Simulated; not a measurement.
# Which transitions make the dielectric constant of LiCl?

LiCl (space group Fm3̄m, No. 225); a = 5.130 Å. The program computed the response with PBE, from independent transitions between the bands, on a mesh of 8 × 8 × 8 k-points, with Gaussian lines of 0.25 eV full width.

All transitions between bands add to the electrons' share of the dielectric constant, ε∞, each weighted by the inverse of its energy.

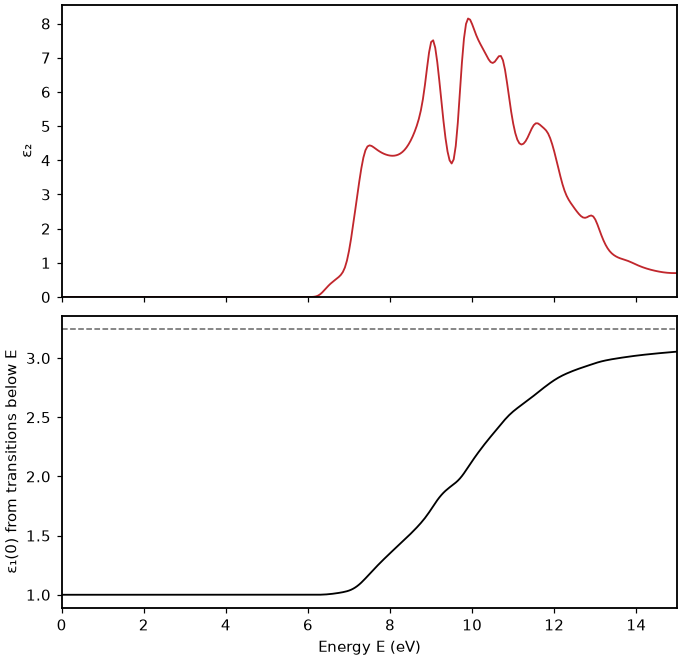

The lower curve adds up the transitions by ε₁(0) = 1 + (2/π) ∫ ε₂(E)/E dE, from zero to the energy on the axis. The dashed line marks where the run's own curve of ε₁ starts, 3.25. Half of what exceeds 1 is reached at 10.0 eV; transitions above 12 eV add 0.43. The integral ends at 3.05; the missing 0.19 belongs to transitions beyond the plot. Weighted with E instead of 1/E, the same integral counts electrons: up to 15 eV it comes to 5.0 electrons for each LiCl.

Local fields, left out here, as a rule lower ε∞. No excitons are included, and in a crystal with so wide a gap they dominate the measured onset. Since PBE tends to underestimate gaps, a measured ε∞ is probably lower.

Run time: 3.3 s on 4 threads of Arm Neoverse N1, shared host (SCF and optical response, PBE, LiCl, 2 atoms, k-mesh 8×8×8, cutoff 420 eV, dense mesh 8×8×8).
